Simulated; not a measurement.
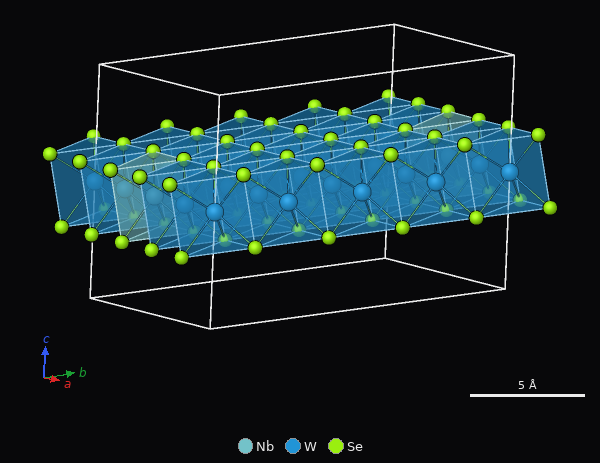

**Figure 1.** The input geometry (polyhedral view of the cell of the calculation, with the vacuum cut short, seen slightly off an axis; polyhedra are completed across the faces of the cell). An atom can appear more than once, as a periodic image.

# Geometry relaxation of NbW15Se32 (part 1 of 3)

NbW15Se32 (defect cell, 48 atoms in the cell), computed with DFT PBE, scalar-relativistic, plane waves, PAW, spin-polarised.

The structure derives from a Materials Project entry.

### Input
```yaml
crystal:
  lattice:
    - [-6.635875, 11.493672, 1.0e-06]
    - [6.635876, 11.493672, 2.0e-06]
    - [1.658969, 2.873418, -16.658142]
  atoms:
    - { symbol: Nb, position: [0.5013940857, -0.0018594847, 0.0019130396], spin: 0.5 }
    - { symbol: W, position: [0.5, 0.25, 0.0] }
    - { symbol: W, position: [0.75, 0.0, 0.0] }
    - { symbol: W, position: [0.0, 0.0, 0.0] }
    - { symbol: W, position: [0.0, 0.25, 0.0] }
    - { symbol: W, position: [0.0, 0.5, 0.0] }
    - { symbol: W, position: [0.0, 0.75, 0.0] }
    - { symbol: W, position: [0.25, 0.0, 0.0] }
    - { symbol: W, position: [0.25, 0.25, 0.0] }
    - { symbol: W, position: [0.25, 0.5, 0.0] }
    - { symbol: W, position: [0.5, 0.5, 0.0] }
    - { symbol: W, position: [0.5, 0.75, 0.0] }
    - { symbol: W, position: [0.75, 0.25, 0.0] }
    - { symbol: W, position: [0.75, 0.5, 0.0] }
    - { symbol: W, position: [0.75, 0.75, 0.0] }
    - { symbol: W, position: [0.25, 0.75, 0.0] }
    - { symbol: Se, position: [0.833333, 0.10828, 0.900214] }
    - { symbol: Se, position: [0.3313643765, 0.1111509629, 0.9014903653], spin: 0.5 }
    - { symbol: Se, position: [0.333333, 0.35828, 0.900214] }
    - { symbol: Se, position: [0.333333, 0.60828, 0.900214] }
    - { symbol: Se, position: [0.5797945763, 0.1077589283, 0.9004705364], spin: 0.5 }
    - { symbol: Se, position: [0.583333, 0.35828, 0.900214] }
    - { symbol: Se, position: [0.833333, 0.35828, 0.900214] }
    - { symbol: Se, position: [0.833333, 0.60828, 0.900214] }
    - { symbol: Se, position: [0.833333, 0.85828, 0.900214] }
    - { symbol: Se, position: [0.083333, 0.10828, 0.900214] }
    - { symbol: Se, position: [0.083333, 0.35828, 0.900214] }
    - { symbol: Se, position: [0.083333, 0.60828, 0.900214] }
    - { symbol: Se, position: [0.083333, 0.85828, 0.900214] }
    - { symbol: Se, position: [0.333333, 0.85828, 0.900214] }
    - { symbol: Se, position: [0.583333, 0.60828, 0.900214] }
    - { symbol: Se, position: [0.5839225145, 0.8590744494, 0.900413073], spin: 0.5 }
    - { symbol: Se, position: [0.833333, 0.058387, 0.099786] }
    - { symbol: Se, position: [0.3372063432, 0.0556434019, 0.1014881192], spin: 0.5 }
    - { symbol: Se, position: [0.333333, 0.308387, 0.099786] }
    - { symbol: Se, position: [0.333333, 0.558387, 0.099786] }
    - { symbol: Se, position: [0.5861079236, 0.0585718811, 0.099252484], spin: 0.5 }
    - { symbol: Se, position: [0.583333, 0.308387, 0.099786] }
    - { symbol: Se, position: [0.833333, 0.308387, 0.099786] }
    - { symbol: Se, position: [0.833333, 0.558387, 0.099786] }
    - { symbol: Se, position: [0.833333, 0.808387, 0.099786] }
    - { symbol: Se, position: [0.083333, 0.058387, 0.099786] }
    - { symbol: Se, position: [0.083333, 0.308387, 0.099786] }
    - { symbol: Se, position: [0.083333, 0.558387, 0.099786] }
    - { symbol: Se, position: [0.083333, 0.808387, 0.099786] }
    - { symbol: Se, position: [0.333333, 0.808387, 0.099786] }
    - { symbol: Se, position: [0.583333, 0.558387, 0.099786] }
    - { symbol: Se, position: [0.5825207092, 0.8108821893, 0.0974477073], spin: 0.5 }
magnetization:
  spin_polarized: true
basis:
  ecutwfc: 420
  fft_grid_basis: typed
kpoints:
  mp_grid: { grid: [1, 1, 1] }
hamiltonian:
  xc: pbe
  pseudopotentials: { kind: paw }
scf:
  occupations: { method: gaussian, width: 0.05 }
output:
  forces: true
  stress: false
  eigenvalues: false
  bader: false
  write_density: false
  volumetric_format: npy
  populations: true
relax:
  adjacent_minimum: "off"
  max_steps: 30
  f_tol: 0.05
```

Run on 8 threads of Arm Neoverse V2, 24 GiB of memory available, shared host.

Launch command:
```bash
dft run input.yaml --threads 8 --pin off --max-ram 16384MiB --backend cpu --events-out ev --progress --plain --runs-dir out
```

### The program's output
```
settings of this run that can trade accuracy for cost: output.eigenvalues: false. Do not mix this run's numbers with those of runs without the same settings; the input reference describes each key
Engine: dft, aarch64-unknown-linux-gnu
Pseudopotentials: kind: paw
Pseudopotential: Nb, paw, valence charge 13, recommended cutoff 420 eV (normal), Nb.paw
Pseudopotential: W, paw, valence charge 14, recommended cutoff 420 eV (normal), W.paw
Pseudopotential: Se, paw, valence charge 16, recommended cutoff 420 eV (normal), Se.paw
Functional definition: PBE
  parameter kappa = 0.804
  parameter beta = 0.06672455060314922
  exchange = pbe_x(kappa = kappa, mu = beta*pi^2/3)
  correlation = pbe_c(beta = beta)
Crystal: 48 atoms, lattice volume = 2541.052 Å³
Basis set: ecut = 420 eV, 49711 PW (Γ), exchange–correlation on 180×180×240 points (8 copies of the dense FFT grid, shifted against one another)
Bands: 444, of which v1, the nominal top of the filled ones, is band 368 counted from 1 (367 counted from 0)
Symmetry: 1 space group operations
Space group: P1 (ITA 1), of the structure as read, at distance tolerance 1.4e-4 Å
Magnetic group: BNS 1.1 (UNI 1), of the structure as read, at distance tolerance 1.4e-4 Å
k-points: 1
Non-local potential: Nb, projectors of the file, l = 0: 3, l = 1: 2, l = 2: 2, l = 3: 1
Non-local potential: W, projectors of the file, l = 0: 3, l = 1: 2, l = 2: 2, l = 3: 1
Non-local potential: Se, projectors of the file, l = 0: 2, l = 1: 2, l = 2: 3, l = 3: 1
PAW form: soft (Blöchl's): semilocal exchange-correlation on the pseudo side does not see the compensation charge
PAW one-centre angular grid: Nb, 590 points (default); XC on 64 Gauss nodes
PAW one-centre angular grid: W, 590 points (default); XC on 64 Gauss nodes
PAW one-centre angular grid: Se, 590 points (default); XC on 64 Gauss nodes
Initial density: superposition of atomic densities (neutral atoms: chi_scale 0, normalization atom)
Starting moments: Σ|m| = 3.5 μB on 7 of 48 sites
Initial wavefunctions: pseudopotential atomic-orbital guess
Functional: x = pbe(κ = 0.804, μ = 0.2195149727645171), c = pbe(β = 0.06672455060314922)
iter 1 solved again at ethr=2.59e-3 eV; its pass at ethr=3.10e-3 eV (dr2=1.90e1 eV) is discarded
SCF iter   1: F=—  HF=-335364.126161 eV  |F-HF|=—  |Δ(HF+E_count)|=         —  Δρ=1.09e-2 (↑1.09e-2 ↓1.07e-2)  dr2=1.91e1  dr2_m=1.59e-1  M=0.946 μB ∫|m|=1.380 μB  β_m=0.30  ethr=2.59e-3  ⟨swp⟩=2.0  Hψ=4485  notcnv=0
Mixer restart at iter 1: flushing history
preconditioner: auto → Resta (q_TF=auto, 2.219 Å⁻¹)  ε∞=3.0  [insulator: Δε(μ)=0.136 eV  Ē_g=8.858 eV  σ=0.050 eV  W_gap=0.95  n_scr=456 (ndim 8)  ℏωp=12.5 eV  f_vac=0.594  D(μ)=3.54/eV (n_scr^D=2)  ε∞_Penn≈3.0  vacuum switching on, ρ_ref=5.7e-3 e/Å³]
spin=Collinear: Resta preconditioning applied to the charge; magnetization (m = ρ↑ − ρ↓) channel mixes plain (no charge-response kernel on spin).
SCF iter   2: F=—  HF=-335362.190295 eV  |F-HF|=—  |Δ(HF+E_count)|=    1.94e0  Δρ=7.85e-3 (↑7.61e-3 ↓7.85e-3)  dr2=7.45e0  dr2_m=9.37e-2  M=0.872 μB ∫|m|=1.203 μB  β_m=0.55  ethr=2.59e-3  ⟨swp⟩=2.5  Hψ=1196  notcnv=0
SCF iter   3: F=—  HF=-335363.081299 eV  |F-HF|=—  |Δ(HF+E_count)|=   8.91e-1  Δρ=2.61e-3 (↑2.61e-3 ↓2.60e-3)  dr2=1.47e0  dr2_m=9.81e-3  M=0.679 μB ∫|m|=0.854 μB  β_m=0.53  ethr=1.01e-3  ⟨swp⟩=3.0  Hψ=1449  notcnv=0  defer=128
SCF iter   4: F=—  HF=-335363.155155 eV  |F-HF|=—  |Δ(HF+E_count)|=   7.39e-2  Δρ=1.83e-3 (↑1.57e-3 ↓1.83e-3)  dr2=1.05e0  dr2_m=2.75e-3  M=0.699 μB ∫|m|=0.821 μB  β_m=0.48  ethr=2.01e-4  ⟨swp⟩=3.0  Hψ=1146  notcnv=0  defer=128
SCF iter   5: F=—  HF=-335363.111661 eV  |F-HF|=—  |Δ(HF+E_count)|=   4.35e-2  Δρ=8.19e-4 (↑6.16e-4 ↓8.19e-4)  dr2=1.07e-1  dr2_m=1.24e-3  M=0.622 μB ∫|m|=0.737 μB  β_m=0.47  ethr=1.42e-4  ⟨swp⟩=2.0  Hψ=1058  notcnv=0  defer=128
SCF iter   6: F=—  HF=-335363.114662 eV  |F-HF|=—  |Δ(HF+E_count)|=         —  Δρ=3.53e-4 (↑2.86e-4 ↓3.53e-4)  dr2=1.59e-2  dr2_m=6.87e-4  M=0.560 μB ∫|m|=0.663 μB  β_m=0.47  ethr=1.45e-5  ⟨swp⟩=2.0  Hψ=1245  notcnv=0  defer=129
SCF iter   7: F=—  HF=-335363.115557 eV  |F-HF|=—  |Δ(HF+E_count)|=   8.94e-4  Δρ=2.04e-4 (↑2.01e-4 ↓2.04e-4)  dr2=1.03e-2  dr2_m=2.03e-4  M=0.544 μB ∫|m|=0.646 μB  β_m=0.44  ethr=2.17e-6  ⟨swp⟩=2.0  Hψ=1385  notcnv=0  defer=128
SCF iter   8: F=—  HF=-335363.115822 eV  |F-HF|=—  |Δ(HF+E_count)|=   2.66e-4  Δρ=1.32e-4 (↑1.32e-4 ↓1.15e-4)  dr2=1.76e-3  dr2_m=1.19e-4  M=0.531 μB ∫|m|=0.633 μB  β_m=0.53  ethr=1.39e-6  ⟨swp⟩=2.0  Hψ=970  notcnv=0  defer=129
SCF iter   9: F=—  HF=-335363.117073 eV  |F-HF|=—  |Δ(HF+E_count)|=   1.25e-3  Δρ=9.70e-5 (↑8.85e-5 ↓9.70e-5)  dr2=1.77e-3  dr2_m=5.83e-5  M=0.512 μB ∫|m|=0.610 μB  β_m=0.46  ethr=2.39e-7  ⟨swp⟩=2.0  Hψ=1182  notcnv=0  defer=129
SCF iter  10: F=—  HF=-335363.117301 eV  |F-HF|=—  |Δ(HF+E_count)|=   2.28e-4  Δρ=5.01e-5 (↑3.91e-5 ↓5.01e-5)  dr2=2.23e-4  dr2_m=2.95e-5  M=0.491 μB ∫|m|=0.587 μB  β_m=0.46  ethr=2.39e-7  ⟨swp⟩=2.0  Hψ=1140  notcnv=0  defer=129
SCF iter  11: F=—  HF=-335363.117348 eV  |F-HF|=—  |Δ(HF+E_count)|=   4.72e-5  Δρ=3.48e-5 (↑3.48e-5 ↓3.36e-5)  dr2=1.06e-4  dr2_m=1.95e-5  M=0.474 μB ∫|m|=0.568 μB  β_m=0.43  ethr=3.04e-8  ⟨swp⟩=2.0  Hψ=1388  notcnv=0  defer=129
SCF iter  12: F=—  HF=-335363.117358 eV  |F-HF|=—  |Δ(HF+E_count)|=   9.88e-6  Δρ=2.80e-5 (↑2.70e-5 ↓2.80e-5)  dr2=9.94e-6  dr2_m=1.63e-5  M=0.462 μB ∫|m|=0.553 μB  β_m=0.72  ethr=1.45e-8  ⟨swp⟩=2.0  Hψ=1182  notcnv=0  defer=129
SCF iter  13: F=—  HF=-335363.117392 eV  |F-HF|=—  |Δ(HF+E_count)|=   3.36e-5  Δρ=2.58e-5 (↑2.43e-5 ↓2.58e-5)  dr2=3.45e-5  dr2_m=1.29e-5  M=0.447 μB ∫|m|=0.534 μB  β_m=0.72  ethr=1.35e-9  ⟨swp⟩=3.0  Hψ=1738  notcnv=0  defer=129
SCF iter  14: F=—  HF=-335363.117429 eV  |F-HF|=—  |Δ(HF+E_count)|=   3.70e-5  Δρ=2.16e-5 (↑2.16e-5 ↓2.02e-5)  dr2=3.27e-5  dr2_m=8.33e-6  M=0.418 μB ∫|m|=0.499 μB  β_m=0.71  ethr=1.35e-9  ⟨swp⟩=3.0  Hψ=1909  notcnv=0  defer=129
SCF iter  15: F=—  HF=-335363.117464 eV  |F-HF|=—  |Δ(HF+E_count)|=   3.49e-5  Δρ=2.20e-5 (↑1.81e-5 ↓2.20e-5)  dr2=8.90e-5  dr2_m=4.91e-6  M=0.385 μB ∫|m|=0.458 μB  β_m=0.57  ethr=1.35e-9  ⟨swp⟩=3.0  Hψ=1912  notcnv=0  defer=129
SCF iter  16: F=—  HF=-335363.117482 eV  |F-HF|=—  |Δ(HF+E_count)|=   1.77e-5  Δρ=1.30e-5 (↑1.20e-5 ↓1.30e-5)  dr2=2.47e-5  dr2_m=2.25e-6  M=0.341 μB ∫|m|=0.405 μB  β_m=0.54  ethr=1.35e-9  ⟨swp⟩=3.0  Hψ=1918  notcnv=0  defer=129
SCF iter  17: F=—  HF=-335363.117497 eV  |F-HF|=—  |Δ(HF+E_count)|=   1.60e-5  Δρ=9.40e-6 (↑9.22e-6 ↓9.40e-6)  dr2=9.07e-6  dr2_m=1.18e-6  M=0.318 μB ∫|m|=0.377 μB  β_m=0.71  ethr=1.35e-9  ⟨swp⟩=1.0  Hψ=2497  notcnv=0
SCF iter  18: F=—  HF=-335363.117504 eV  |F-HF|=—  |Δ(HF+E_count)|=   6.15e-6  Δρ=9.76e-6 (↑7.48e-6 ↓9.76e-6)  dr2=1.88e-5  dr2_m=9.05e-7  M=0.305 μB ∫|m|=0.361 μB  β_m=0.28  ethr=1.23e-9  ⟨swp⟩=3.0  Hψ=1923  notcnv=0  recentre
SCF iter  19: F=—  HF=-335363.117508 eV  |F-HF|=—  |Δ(HF+E_count)|=   4.26e-6  Δρ=5.36e-6 (↑5.29e-6 ↓5.36e-6)  dr2=9.41e-7  dr2_m=5.70e-7  M=0.287 μB ∫|m|=0.339 μB  β_m=0.60  ethr=1.23e-9  ⟨swp⟩=3.0  Hψ=2129  notcnv=0
SCF iter  20: F=-335363.117518 eV  HF=-335363.117519 eV  |F-HF|=7.69e-7  |Δ(HF+E_count)|=   1.13e-5  Δρ=3.20e-6 (↑3.20e-6 ↓2.87e-6)  dr2=1.31e-6  dr2_m=1.49e-7  M=0.233 μB ∫|m|=0.276 μB  ethr=1.28e-10  ⟨swp⟩=4.0  Hψ=2565  notcnv=0
SCF 1 converged in 20 iterations: F = -335363.117518 eV  dr2 = 1.31e-6
  greatest PAW one-centre occupation: 1.000 electrons in one spin orbital (limit 2), on the Se atom at site 47 (counted from 0), in its partial waves of l = 2
relax step   1: F+E_penalty+E_count = -335363.11751841 eV  Δ(F+E_penalty+E_count) = +0.000e0 eV  max|allowed force component| = 1.252e0 eV/Å  Δτ_max = 0.0000 Å  (20 SCF iters, dr2 threshold 6.25e-5 eV, accepted)
Initial density: handed on by an earlier stage of this run
Starting moments: Σ|m| = 3.5 μB on 7 of 48 sites; this step starts from the density that it was given
Initial wavefunctions: those handed on with the density
iter 1 solved again at ethr=6.44e-5 eV; its pass at ethr=3.10e-3 eV (dr2=4.73e-1 eV) is discarded
SCF iter   1: F=—  HF=-335362.900197 eV  |F-HF|=—  |Δ(HF+E_count)|=         —  Δρ=4.01e-3 (↑4.01e-3 ↓3.95e-3)  dr2=4.72e-1  dr2_m=3.12e-1  M=0.456 μB ∫|m|=0.583 μB  β_m=0.30  ethr=6.44e-5  ⟨swp⟩=2.0  Hψ=2735  notcnv=0  defer=130
preconditioner: auto → LDOS  [metal: Δε(μ)=0.040 eV  Ē_g=8.516 eV  σ=0.050 eV  W_gap=0.42  n_scr=456 (ndim 8)  ℏωp=12.5 eV  f_vac=0.601  D(μ)=23.84/eV (n_scr^D=94)]
spin=Collinear: LDOS preconditioning applied to the charge; magnetization (m = ρ↑ − ρ↓) channel mixes plain (no charge-response kernel on spin).
SCF iter   2: F=—  HF=-335362.997339 eV  |F-HF|=—  |Δ(HF+E_count)|=   9.71e-2  Δρ=2.82e-3 (↑2.82e-3 ↓2.82e-3)  dr2=1.97e-1  dr2_m=1.59e-1  M=0.585 μB ∫|m|=0.689 μB  β_m=0.61  ethr=6.42e-5  ⟨swp⟩=1.5  Hψ=961  notcnv=0  defer=130
preconditioner: auto → Resta (q_TF=auto, 2.219 Å⁻¹)  ε∞=3.1  [insulator: Δε(μ)=0.052 eV  Ē_g=8.511 eV  σ=0.050 eV  W_gap=0.53  n_scr=456 (ndim 8)  ℏωp=12.5 eV  f_vac=0.601  D(μ)=22.55/eV (n_scr^D=90)  ε∞_Penn≈3.1  vacuum switching on, ρ_ref=5.3e-3 e/Å³]
spin=Collinear: Resta preconditioning applied to the charge; magnetization (m = ρ↑ − ρ↓) channel mixes plain (no charge-response kernel on spin).
SCF iter   3: F=—  HF=-335363.123541 eV  |F-HF|=—  |Δ(HF+E_count)|=   1.26e-1  Δρ=5.85e-4 (↑4.15e-4 ↓5.85e-4)  dr2=4.28e-2  dr2_m=2.73e-3  M=0.876 μB ∫|m|=0.963 μB  β_m=0.62  ethr=2.67e-5  ⟨swp⟩=2.0  Hψ=1204  notcnv=0  defer=130
SCF iter   4: F=—  HF=-335363.127713 eV  |F-HF|=—  |Δ(HF+E_count)|=   4.17e-3  Δρ=5.15e-4 (↑3.36e-4 ↓5.15e-4)  dr2=5.66e-2  dr2_m=1.63e-3  M=0.946 μB ∫|m|=1.040 μB  β_m=0.62  ethr=5.82e-6  ⟨swp⟩=2.0  Hψ=1139  notcnv=0  defer=130
SCF iter   5: F=—  HF=-335363.125673 eV  |F-HF|=—  |Δ(HF+E_count)|=   2.04e-3  Δρ=2.40e-4 (↑1.75e-4 ↓2.40e-4)  dr2=1.07e-2  dr2_m=4.54e-4  M=0.964 μB ∫|m|=1.083 μB  β_m=0.56  ethr=5.82e-6  ⟨swp⟩=2.0  Hψ=1108  notcnv=0  defer=130
SCF iter   6: F=—  HF=-335363.125766 eV  |F-HF|=—  |Δ(HF+E_count)|=   9.34e-5  Δρ=1.76e-4 (↑1.23e-4 ↓1.76e-4)  dr2=7.08e-3  dr2_m=2.07e-4  M=0.973 μB ∫|m|=1.103 μB  β_m=0.45  ethr=1.45e-6  ⟨swp⟩=2.0  Hψ=1178  notcnv=0  defer=130
SCF iter   7: F=—  HF=-335363.125526 eV  |F-HF|=—  |Δ(HF+E_count)|=   2.40e-4  Δρ=8.15e-5 (↑6.06e-5 ↓8.15e-5)  dr2=4.02e-4  dr2_m=8.94e-5  M=0.979 μB ∫|m|=1.117 μB  β_m=0.53  ethr=9.64e-7  ⟨swp⟩=1.5  Hψ=889  notcnv=0  defer=130
SCF iter   8: F=—  HF=-335363.125618 eV  |F-HF|=—  |Δ(HF+E_count)|=   9.22e-5  Δρ=3.95e-5 (↑3.76e-5 ↓3.95e-5)  dr2=2.95e-4  dr2_m=1.85e-5  M=0.983 μB ∫|m|=1.131 μB  β_m=0.46  ethr=5.47e-8  ⟨swp⟩=3.0  Hψ=1668  notcnv=0  defer=130
iter 9 did not close the SCF: its close was put off for a magnetic moment that had not settled (scf_convergence_deferred on its scf_iter line)
SCF iter   9: F=-335363.125629 eV  HF=-335363.125637 eV  |F-HF|=8.05e-6  |Δ(HF+E_count)|=   1.89e-5  Δρ=1.48e-5 (↑1.48e-5 ↓1.48e-5)  dr2=2.12e-5  dr2_m=3.35e-6  M=0.987 μB ∫|m|=1.142 μB  β_m=0.49  ethr=1.33e-8  ⟨swp⟩=2.0  Hψ=2710  notcnv=0
iter 10 did not close the SCF: its close was put off for a magnetic moment that had not settled (scf_convergence_deferred on its scf_iter line)
SCF iter  10: F=-335363.125622 eV  HF=-335363.125647 eV  |F-HF|=2.56e-5  |Δ(HF+E_count)|=   1.01e-5  Δρ=1.13e-5 (↑9.24e-6 ↓1.13e-5)  dr2=3.07e-5  dr2_m=8.59e-7  M=0.987 μB ∫|m|=1.146 μB  β_m=0.41  ethr=2.88e-9  ⟨swp⟩=1.0  Hψ=2490  notcnv=0
SCF iter  11: F=-335363.125645 eV  HF=-335363.125648 eV  |F-HF|=2.72e-6  |Δ(HF+E_count)|=   1.32e-7  Δρ=7.00e-6 (↑4.74e-6 ↓7.00e-6)  dr2=4.87e-6  dr2_m=4.70e-7  M=0.988 μB ∫|m|=1.147 μB  ethr=2.88e-9  ⟨swp⟩=1.0  Hψ=2075  notcnv=0
SCF 2 converged in 11 iterations: F = -335363.125645 eV  dr2 = 4.87e-6
  greatest PAW one-centre occupation: 1.000 electrons in one spin orbital (limit 2), on the Se atom at site 41 (counted from 0), in its partial waves of l = 2
relax step   2: F+E_penalty+E_count = -335363.12564490 eV  Δ(F+E_penalty+E_count) = -8.126e-3 eV  max|allowed force component| = 7.577e-1 eV/Å  Δτ_max = 0.1944 Å  (11 SCF iters, dr2 threshold 9.79e-5 eV, accepted)
```

Run time: the run behind this (48 atoms in its input) took 3.4 min on 8 threads of Arm Neoverse V2. The machine was shared, so the time is rough. The program was a development build.
